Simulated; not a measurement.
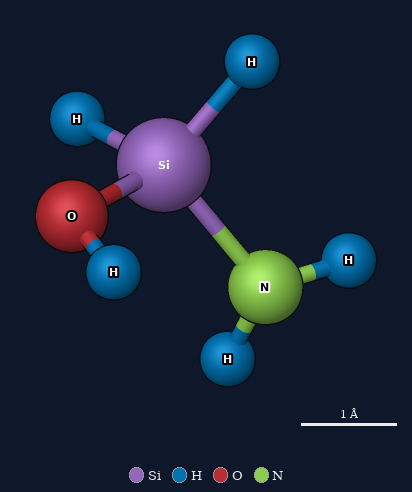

**Figure 1.** The input geometry (ball-and-stick view, seen at a tilt). Bond lengths as drawn: H–N 1.01 Å, H–O 0.97 Å, H–Si 1.48 to 1.49 Å, N–Si 1.74 Å and O–Si 1.63 Å.

Geometry relaxation, with input and output: SiNH5O

SiNH5O, computed with RKS PBE0-D4/def2-TZVP.

Figures and captions count atoms from 1; the log counts them from 0 in places.

The input:
```yaml
crystal:
  periodic: [false, false, false]
  atoms:
    - {symbol: Si, position_ang: [-0.967877, 0.858965, -1.076853]}
    - {symbol: H, position_ang: [-1.150539, 0.755395, -2.545535]}
    - {symbol: H, position_ang: [-1.491862, 2.164955, -0.590712]}
    - {symbol: O, position_ang: [-1.718792, -0.442038, -0.445863]}
    - {symbol: N, position_ang: [0.698083, 0.869313, -0.558298]}
    - {symbol: H, position_ang: [-1.452044, -0.653245, 0.464542]}
    - {symbol: H, position_ang: [1.323087, 0.193170, -0.976772]}
    - {symbol: H, position_ang: [1.153221, 1.770728, -0.525442]}
basis:
  gaussian: {orbitals: def2-TZVP}
hamiltonian: {xc: pbe0, dispersion: d4}
relax: {f_tol: 0.005, max_steps: 200}
```

Launched with:
```bash
dft run in.yaml --threads 8 --pin off --events-out ev --progress --plain --max-ram 19148MiB
```

Output:
```
Functional definition: PBE0
  name "PBE0"
  cite "Adamo & Barone, J. Chem. Phys. 110, 6158 (1999) doi:10.1063/1.478522"
  cite "Perdew, Burke & Ernzerhof, Phys. Rev. Lett. 77, 3865 (1996) doi:10.1103/PhysRevLett.77.3865"
  parent pbe
  parameter a = 0.25
  parameter kappa = 0.804
  parameter beta = 0.06672455060314922
  exchange = (1 - a)*pbe_x(kappa = kappa, mu = beta*pi^2/3) + a*exact_x
  correlation = pbe_c(beta = beta)
794 factors; their error is unknown
mean field evaluation 1: about -11483.5772 eV, gradient 7.3e1 eV
mean field evaluation 2: about -11471.6591 eV, gradient 1.0e2 eV
mean field evaluation 4: about -11492.5860 eV, gradient 3.7e0 eV
mean field evaluation 8: about -11492.6097 eV, gradient 2.3e-2 eV
mean field evaluation 16: about -11492.6480 eV, gradient 4.9e-5 eV
mean field -11492.64801651 eV, -422.3470246102 hartree, gradient 4.9e-5 eV, S^2 0.000000; 0 other end points of the search recorded, 0 dependent functions left out
the calculation of the forces begins
reference -11492.64804360 eV, -422.3470256056 hartree; 17, 17 occupied and 112, 112 virtual orbitals, 794 factors
relax step   1: F+E_penalty+E_count = -11492.74350075 eV  Δ(F+E_penalty+E_count) = +0.000e0 eV  max|allowed force component| = 9.203e-1 eV/Å  Δτ_max = 0.0000 Å  (24 SCF iters, accepted)
these checks for a lower state are left out or cut short: starts, cluster_reference, orbital_swaps, neighbouring_geometries, increment
794 factors; their error is unknown
mean field -11492.66724012 eV, -422.3477310646 hartree, gradient 1.3e-5 eV, S^2 0.000000; 0 other end points of the search recorded, 0 dependent functions left out
[... from here on the field's lines of each further geometry are left out, up to the last ...]
relax step   2: F+E_penalty+E_count = -11492.76270323 eV  Δ(F+E_penalty+E_count) = -1.920e-2 eV  max|allowed force component| = 5.160e-1 eV/Å  Δτ_max = 0.0286 Å  (30 SCF iters, accepted)
relax step   3: F+E_penalty+E_count = -11492.77517071 eV  Δ(F+E_penalty+E_count) = -1.247e-2 eV  max|allowed force component| = 1.808e-1 eV/Å  Δτ_max = 0.0402 Å  (30 SCF iters, accepted)
relax step   4: F+E_penalty+E_count = -11492.78008731 eV  Δ(F+E_penalty+E_count) = -4.917e-3 eV  max|allowed force component| = 1.834e-1 eV/Å  Δτ_max = 0.0539 Å  (29 SCF iters, accepted)
relax step   5: F+E_penalty+E_count = -11492.78343051 eV  Δ(F+E_penalty+E_count) = -3.343e-3 eV  max|allowed force component| = 9.498e-2 eV/Å  Δτ_max = 0.0383 Å  (29 SCF iters, accepted)
relax step   6: F+E_penalty+E_count = -11492.78390126 eV  Δ(F+E_penalty+E_count) = -4.708e-4 eV  max|allowed force component| = 1.748e-1 eV/Å  Δτ_max = 0.1107 Å  (30 SCF iters, accepted)
relax step   7: F+E_penalty+E_count = -11492.78588265 eV  Δ(F+E_penalty+E_count) = -1.981e-3 eV  max|allowed force component| = 3.570e-2 eV/Å  Δτ_max = 0.0365 Å  (29 SCF iters, accepted)
relax step   8: F+E_penalty+E_count = -11492.78616862 eV  Δ(F+E_penalty+E_count) = -2.860e-4 eV  max|allowed force component| = 3.349e-2 eV/Å  Δτ_max = 0.0437 Å  (28 SCF iters, accepted)
relax step   9: F+E_penalty+E_count = -11492.78636397 eV  Δ(F+E_penalty+E_count) = -1.953e-4 eV  max|allowed force component| = 6.356e-2 eV/Å  Δτ_max = 0.0134 Å  (29 SCF iters, accepted)
relax step  10: F+E_penalty+E_count = -11492.78632307 eV  Δ(F+E_penalty+E_count) = +4.090e-5 eV  max|allowed force component| = 1.011e-1 eV/Å  Δτ_max = 0.0573 Å  (28 SCF iters, rejected (line search))
relax step  11: F+E_penalty+E_count = -11492.78657350 eV  Δ(F+E_penalty+E_count) = -2.095e-4 eV  max|allowed force component| = 3.528e-2 eV/Å  Δτ_max = 0.0280 Å  (29 SCF iters, accepted)
relax step  12: F+E_penalty+E_count = -11492.78181170 eV  Δ(F+E_penalty+E_count) = +4.762e-3 eV  max|allowed force component| = 4.444e-1 eV/Å  Δτ_max = 0.0990 Å  (28 SCF iters, rejected (line search))
relax step  13: F+E_penalty+E_count = -11492.78678534 eV  Δ(F+E_penalty+E_count) = -2.118e-4 eV  max|allowed force component| = 1.831e-2 eV/Å  Δτ_max = 0.0309 Å  (29 SCF iters, accepted)
relax step  14: F+E_penalty+E_count = -11492.78690813 eV  Δ(F+E_penalty+E_count) = -1.228e-4 eV  max|allowed force component| = 3.365e-2 eV/Å  Δτ_max = 0.0185 Å  (29 SCF iters, accepted)
relax step  15: F+E_penalty+E_count = -11492.78697676 eV  Δ(F+E_penalty+E_count) = -6.863e-5 eV  max|allowed force component| = 6.112e-2 eV/Å  Δτ_max = 0.0151 Å  (29 SCF iters, accepted)
relax step  16: F+E_penalty+E_count = -11492.78710682 eV  Δ(F+E_penalty+E_count) = -1.301e-4 eV  max|allowed force component| = 6.588e-2 eV/Å  Δτ_max = 0.0191 Å  (29 SCF iters, accepted)
relax step  17: F+E_penalty+E_count = -11492.78724288 eV  Δ(F+E_penalty+E_count) = -1.361e-4 eV  max|allowed force component| = 5.415e-2 eV/Å  Δτ_max = 0.0138 Å  (29 SCF iters, accepted)
relax step  18: F+E_penalty+E_count = -11492.78740176 eV  Δ(F+E_penalty+E_count) = -1.589e-4 eV  max|allowed force component| = 3.838e-2 eV/Å  Δτ_max = 0.0189 Å  (29 SCF iters, accepted)
relax step  19: F+E_penalty+E_count = -11492.78748305 eV  Δ(F+E_penalty+E_count) = -8.130e-5 eV  max|allowed force component| = 3.483e-2 eV/Å  Δτ_max = 0.0197 Å  (29 SCF iters, accepted)
relax step  20: F+E_penalty+E_count = -11492.78751326 eV  Δ(F+E_penalty+E_count) = -3.020e-5 eV  max|allowed force component| = 2.787e-2 eV/Å  Δτ_max = 0.0040 Å  (31 SCF iters, accepted)
relax step  21: F+E_penalty+E_count = -11492.78753714 eV  Δ(F+E_penalty+E_count) = -2.389e-5 eV  max|allowed force component| = 9.591e-3 eV/Å  Δτ_max = 0.0028 Å  (32 SCF iters, accepted)
the calculation of the forces begins
reference -11492.69263199 eV, -422.3486641989 hartree; 17, 17 occupied and 112, 112 virtual orbitals, 794 factors
relax step  22: F+E_penalty+E_count = -11492.78754154 eV  Δ(F+E_penalty+E_count) = -4.391e-6 eV  max|allowed force component| = 3.602e-3 eV/Å  Δτ_max = 0.0021 Å  (22 SCF iters, accepted)
```

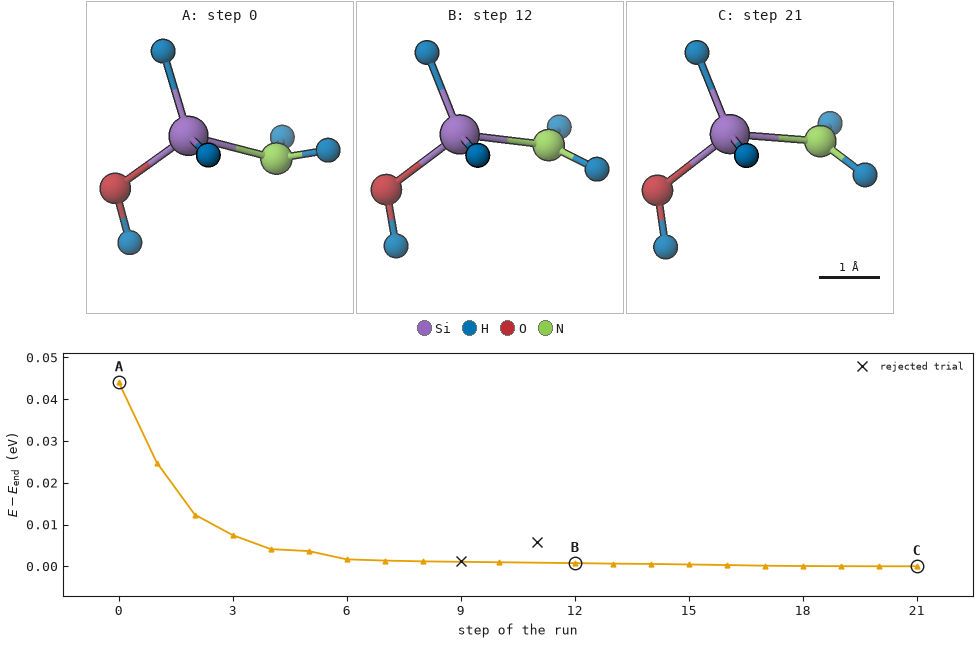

**Figure 2.** Frames of the relaxation (ball-and-stick view, seen at a tilt) above the curves, on which the letters mark them (the first geometry is step 0 here and step 1 in the log).

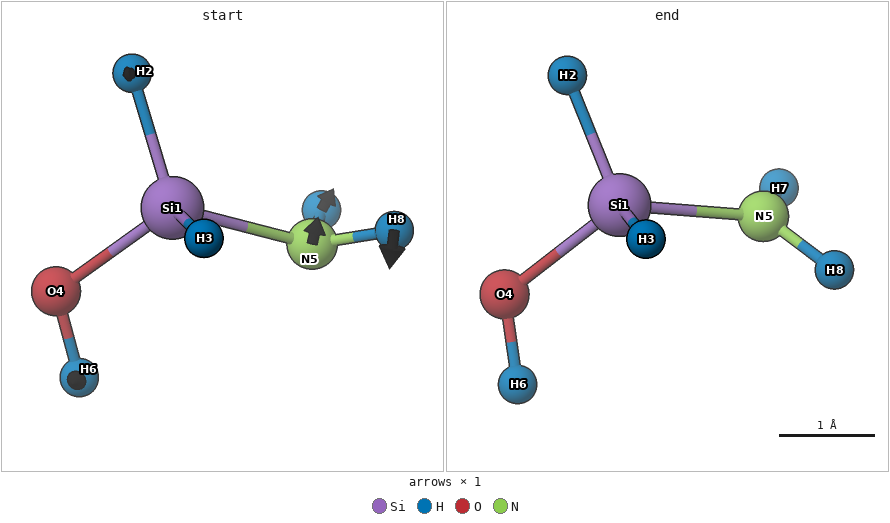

**Figure 3.** Before (left) and after (right) the relaxation, at one scale (ball-and-stick view, seen at a tilt). The black arrows give the displacements, at true length. The atom that moves furthest after the best rigid fit is H8 (0.43 Å). By element the largest moves are H 0.43 Å, N 0.30 Å, O 0.06 Å, Si 0.05 Å. Distances before and after: Si1–N5 1.745 → 1.705 Å, Si1–O4 1.629 → 1.649 Å, O4–H6 0.972 → 0.958 Å, N5–H7 1.011 → 1.006 Å. Among the angles that change: O4–Si1–N5 109.2° → 116.3°, Si1–N5–H7 117.6° → 123.7°, Si1–N5–H8 116.4° → 122.4°. Over 21 geometry steps the energy falls by 0.044 eV. The largest force component goes from 0.92 to 0.0036 eV/Å. The line search rejected the trial steps at points 9, 11 (counted from 0) and went back. (Atoms are counted from 1 in the order of the input.)

```
794 factors; their error is unknown
mean field -11492.69260449 eV, -422.3486631883 hartree, gradient 1.6e-5 eV, S^2 0.000000; 1 other end points of the search recorded, 0 dependent functions left out
the calculation of the forces begins
reference -11492.69263199 eV, -422.3486641989 hartree; 17, 17 occupied and 112, 112 virtual orbitals, 794 factors
Total energy: -11492.78756903 eV, -422.3521530708 hartree
Atom 0 at    -0.924527     0.840669    -1.106534 Å, force     0.001229    -0.003602     0.001936 eV/Å
Atom 1 at    -1.193448     0.627101    -2.545381 Å, force     0.000199     0.001046    -0.000218 eV/Å
Atom 2 at    -1.496938     2.115114    -0.596589 Å, force    -0.000760    -0.000084    -0.000260 eV/Å
Atom 3 at    -1.674085    -0.452158    -0.408331 Å, force     0.000139     0.002374     0.000142 eV/Å
Atom 4 at     0.752496     0.982200    -0.831775 Å, force    -0.001095    -0.000633    -0.001818 eV/Å
Atom 5 at    -1.634829    -0.520080     0.546638 Å, force    -0.000333    -0.000261    -0.000578 eV/Å
Atom 6 at     1.431402     0.325821    -1.177398 Å, force     0.000065    -0.000011     0.000019 eV/Å
Atom 7 at     1.133206     1.598577    -0.135564 Å, force     0.000555     0.001170     0.000777 eV/Å
Dipole moment:     0.348610     0.057440     0.352571 e Å
```

Trajectory as extended XYZ (Å, eV, eV/Å), 13 of the 22 frames kept, from step=1 to step=22:
```
8
Properties=species:S:1:pos:R:3:forces:R:3 step=1 energy=-11492.74350
Si   -0.9679    0.8590   -1.0769    0.9203   0.5067   0.0515
H    -1.1505    0.7554   -2.5455   -0.1186  -0.0808   0.0054
H    -1.4919    2.1650   -0.5907   -0.0780  -0.0441  -0.0086
O    -1.7188   -0.4420   -0.4459   -0.0216  -0.4656   0.6958
N     0.6981    0.8693   -0.5583   -0.4342  -0.0354  -0.3242
H    -1.4520   -0.6532    0.4645   -0.2214   0.1263  -0.5672
H     1.3231    0.1932   -0.9768   -0.0194   0.0270   0.0684
H     1.1532    1.7707   -0.5254   -0.0270  -0.0340   0.0788
8
Properties=species:S:1:pos:R:3:forces:R:3 step=3 energy=-11492.77517
Si   -0.9380    0.8640   -1.0834   -0.1215  -0.0759   0.0317
H    -1.1878    0.7220   -2.5412    0.0137   0.0080   0.0268
H    -1.4879    2.1544   -0.5871    0.0053   0.0082  -0.0070
O    -1.7037   -0.4481   -0.4487    0.0025   0.0484  -0.0979
N     0.7060    0.8724   -0.5982    0.1459   0.1808  -0.1159
H    -1.5004   -0.6273    0.4700   -0.0124  -0.0241   0.0851
H     1.3495    0.2124   -1.0087    0.0165   0.0128   0.0528
H     1.1556    1.7675   -0.4576   -0.0501  -0.1582   0.0245
8
Properties=species:S:1:pos:R:3:forces:R:3 step=5 energy=-11492.78343
Si   -0.9360    0.8560   -1.0891   -0.0460  -0.0435   0.0115
H    -1.2144    0.7104   -2.5384    0.0083  -0.0057  -0.0054
H    -1.4825    2.1433   -0.5791    0.0178  -0.0043  -0.0006
O    -1.6983   -0.4577   -0.4506    0.0378   0.0504  -0.0267
N     0.7204    0.8951   -0.6666    0.0950   0.0482   0.0044
H    -1.5493   -0.6145    0.4834   -0.0044  -0.0026   0.0194
H     1.3893    0.2224   -1.0059   -0.0512   0.0223  -0.0050
H     1.1641    1.7622   -0.4087   -0.0573  -0.0648   0.0024
8
Properties=species:S:1:pos:R:3:forces:R:3 step=6 energy=-11492.78390
Si   -0.9303    0.8454   -1.0853    0.0026   0.0094  -0.0915
H    -1.1951    0.6812   -2.5382    0.0212  -0.0020   0.0573
H    -1.4787    2.1390   -0.5922    0.0177  -0.0284   0.0260
O    -1.7007   -0.4552   -0.4363   -0.0398   0.0111  -0.0209
N     0.7302    0.8879   -0.6783   -0.1748   0.0250  -0.0216
H    -1.5871   -0.5878    0.5056    0.0099  -0.0167   0.0399
H     1.4048    0.2776   -1.1006    0.1089  -0.1075  -0.0420
H     1.1502    1.7291   -0.3297    0.0544   0.1090   0.0527
8
Properties=species:S:1:pos:R:3:forces:R:3 step=8 energy=-11492.78617
Si   -0.9311    0.8444   -1.0933    0.0148  -0.0098  -0.0335
H    -1.2043    0.6659   -2.5384    0.0042   0.0047  -0.0041
H    -1.4754    2.1348   -0.5903    0.0040  -0.0117   0.0122
O    -1.7002   -0.4527   -0.4325   -0.0197   0.0045   0.0231
N     0.7340    0.9091   -0.7251   -0.0170   0.0224  -0.0018
H    -1.5955   -0.5766    0.5124    0.0031  -0.0054  -0.0021
H     1.4204    0.2822   -1.1078    0.0007  -0.0009   0.0057
H     1.1453    1.7102   -0.2798    0.0098  -0.0038   0.0005
8
Properties=species:S:1:pos:R:3:forces:R:3 step=10 energy=-11492.78632 accepted=F
Si   -0.9301    0.8437   -1.1001    0.0111   0.1011   0.0182
H    -1.2027    0.6490   -2.5420    0.0066   0.0026  -0.0073
H    -1.4879    2.1301   -0.5941    0.0251  -0.0430  -0.0171
O    -1.6937   -0.4487   -0.4243   -0.0199  -0.0384   0.0109
N     0.7401    0.9396   -0.7684   -0.0348  -0.0688  -0.0572
H    -1.6017   -0.5609    0.5228    0.0017  -0.0006   0.0156
H     1.4190    0.2912   -1.1286    0.0124   0.0237   0.0173
H     1.1502    1.6733   -0.2204   -0.0022   0.0233   0.0197
8
Properties=species:S:1:pos:R:3:forces:R:3 step=11 energy=-11492.78657
Si   -0.9320    0.8439   -1.0994    0.0111   0.0199   0.0014
H    -1.2063    0.6577   -2.5427    0.0002  -0.0009  -0.0017
H    -1.4781    2.1324   -0.5932    0.0033  -0.0085  -0.0024
O    -1.7008   -0.4480   -0.4265   -0.0065  -0.0108   0.0111
N     0.7358    0.9246   -0.7528    0.0172   0.0285   0.0144
H    -1.5915   -0.5695    0.5182   -0.0012   0.0011  -0.0049
H     1.4230    0.2863   -1.1145   -0.0040   0.0060   0.0033
H     1.1431    1.6899   -0.2440   -0.0202  -0.0353  -0.0213
8
Properties=species:S:1:pos:R:3:forces:R:3 step=13 energy=-11492.78679
Si   -0.9309    0.8442   -1.1016    0.0026  -0.0088  -0.0011
H    -1.2054    0.6498   -2.5432   -0.0024   0.0059  -0.0042
H    -1.4806    2.1295   -0.5929   -0.0007   0.0006  -0.0035
O    -1.6961   -0.4481   -0.4234   -0.0032  -0.0010   0.0035
N     0.7391    0.9374   -0.7734   -0.0012  -0.0183  -0.0172
H    -1.5983   -0.5600    0.5234   -0.0014  -0.0008   0.0039
H     1.4256    0.2927   -1.1247   -0.0042   0.0048   0.0006
H     1.1399    1.6718   -0.2191    0.0105   0.0176   0.0179
8
Properties=species:S:1:pos:R:3:forces:R:3 step=15 energy=-11492.78698
Si   -0.9300    0.8426   -1.1041    0.0009   0.0053   0.0013
H    -1.2050    0.6444   -2.5450    0.0022  -0.0025   0.0017
H    -1.4840    2.1266   -0.5969    0.0004  -0.0027   0.0006
O    -1.6927   -0.4480   -0.4185   -0.0004  -0.0012   0.0007
N     0.7422    0.9480   -0.7909    0.0375   0.0611   0.0443
H    -1.6037   -0.5506    0.5302   -0.0021   0.0002  -0.0002
H     1.4287    0.3015   -1.1383   -0.0027  -0.0021  -0.0019
H     1.1377    1.6526   -0.1916   -0.0359  -0.0582  -0.0465
8
Properties=species:S:1:pos:R:3:forces:R:3 step=17 energy=-11492.78724
Si   -0.9278    0.8423   -1.1061   -0.0162  -0.0238  -0.0045
H    -1.2043    0.6377   -2.5453    0.0039   0.0014  -0.0023
H    -1.4865    2.1227   -0.5968   -0.0045   0.0043   0.0036
O    -1.6852   -0.4497   -0.4152    0.0042   0.0107   0.0107
N     0.7461    0.9618   -0.8108    0.0465   0.0542   0.0453
H    -1.6132   -0.5384    0.5365   -0.0035  -0.0013  -0.0098
H     1.4317    0.3096   -1.1500   -0.0087  -0.0034  -0.0045
H     1.1324    1.6312   -0.1671   -0.0216  -0.0421  -0.0385
8
Properties=species:S:1:pos:R:3:forces:R:3 step=19 energy=-11492.78748
Si   -0.9252    0.8404   -1.1069    0.0040   0.0001  -0.0059
H    -1.1975    0.6294   -2.5456    0.0042  -0.0002   0.0003
H    -1.4938    2.1168   -0.5971    0.0001  -0.0035   0.0016
O    -1.6768   -0.4517   -0.4097    0.0033   0.0031   0.0181
N     0.7518    0.9780   -0.8292    0.0010   0.0348   0.0319
H    -1.6294   -0.5229    0.5450   -0.0032  -0.0023  -0.0140
H     1.4334    0.3230   -1.1717   -0.0004  -0.0045  -0.0020
H     1.1308    1.6043   -0.1396   -0.0091  -0.0274  -0.0299
8
Properties=species:S:1:pos:R:3:forces:R:3 step=20 energy=-11492.78751
Si   -0.9251    0.8405   -1.1071    0.0080  -0.0007   0.0001
H    -1.1948    0.6288   -2.5462   -0.0022  -0.0012   0.0018
H    -1.4957    2.1155   -0.5962   -0.0003  -0.0009  -0.0019
O    -1.6752   -0.4518   -0.4087    0.0006   0.0004   0.0089
N     0.7520    0.9805   -0.8317    0.0052   0.0275   0.0279
H    -1.6315   -0.5210    0.5462   -0.0020  -0.0007  -0.0104
H     1.4321    0.3236   -1.1738   -0.0004  -0.0022  -0.0023
H     1.1314    1.6011   -0.1373   -0.0088  -0.0222  -0.0242
8
Properties=species:S:1:pos:R:3:forces:R:3 step=22 energy=-11492.78754
Si   -0.9245    0.8407   -1.1065    0.0012  -0.0036   0.0019
H    -1.1934    0.6271   -2.5454    0.0002   0.0010  -0.0002
H    -1.4969    2.1151   -0.5966   -0.0008  -0.0001  -0.0003
O    -1.6741   -0.4522   -0.4083    0.0001   0.0024   0.0001
N     0.7525    0.9822   -0.8318   -0.0011  -0.0006  -0.0018
H    -1.6348   -0.5201    0.5466   -0.0003  -0.0003  -0.0006
H     1.4314    0.3258   -1.1774    0.0001   0.0000   0.0000
H     1.1332    1.5986   -0.1356    0.0006   0.0012   0.0008
```

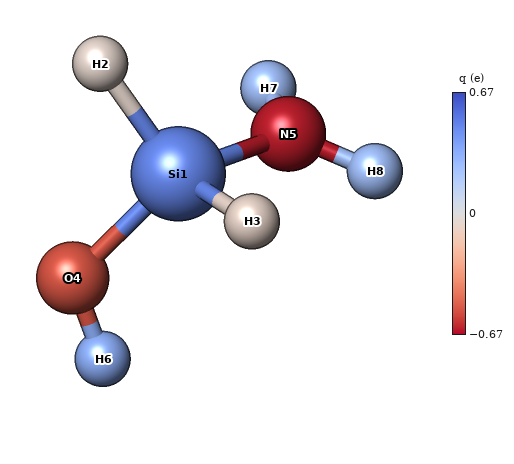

**Figure 4.** Mulliken charges, as the colour of each atom (ball-and-stick view, seen at a tilt; atoms are numbered from 1 in the order of the input; Mulliken charges depend strongly on the basis). By element: Si +0.47, H −0.07 to +0.32, O −0.52 and N −0.64 e.

Results in brief:

```csv
quantity,value
outcome,converged
total energy,−11492.7876 eV
mean-field energy,−11492.6926 eV
dispersion energy,−0.0949 eV
SCF solution under orbital rotations,stable
largest force (length of the vector) at the end,0.004 eV/Å
dipole moment,2.40 D
hardware,"8 threads of Arm Neoverse V1, 23 GiB of memory available, shared host"
wall time,15 s (CPU time 94 s)
peak memory,0.58 GiB
```
